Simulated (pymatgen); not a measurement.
# What a change of the lattice constants does to the lines of EuAl₂S₄

EuAl₂S₄ (space group Cccm, No. 66), with a = 5.933 Å, b = 10.416 Å and c = 10.461 Å (computed by DFT). Kinematic patterns for Co Kα radiation (1.7903 Å), computed for this cell and for copies with all axes scaled by −1.0 % and +0.5 %.

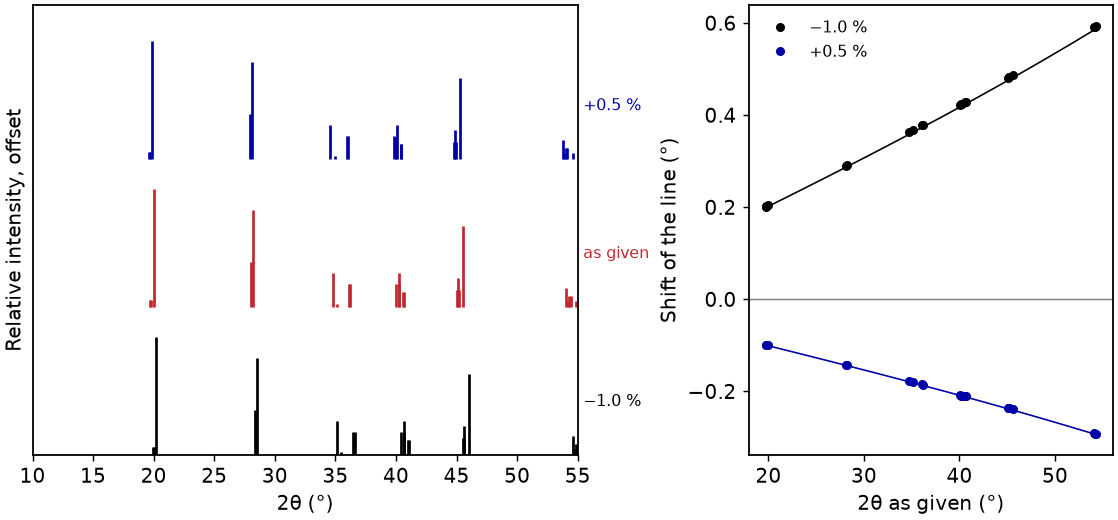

When every axis shrinks by 1.0 %, (002) at 19.71° moves by 0.20° and (204) at 54.30° by 0.59°. Differentiating Bragg's law gives Δ(2θ) = −2 tan θ · Δd/d (the curves on the right), so the same strain shifts lines at high angles most. That's why lattice constants are best taken from them. The structure is taken as given: this run doesn't tell whether it is the form that the compound takes at room conditions.

What the underlying runs cost (pymatgen, X-ray powder pattern, EuAl2S4): 3 runs, 2.2 to 2.4 s each, on 1 thread of Arm Neoverse N1, shared host.
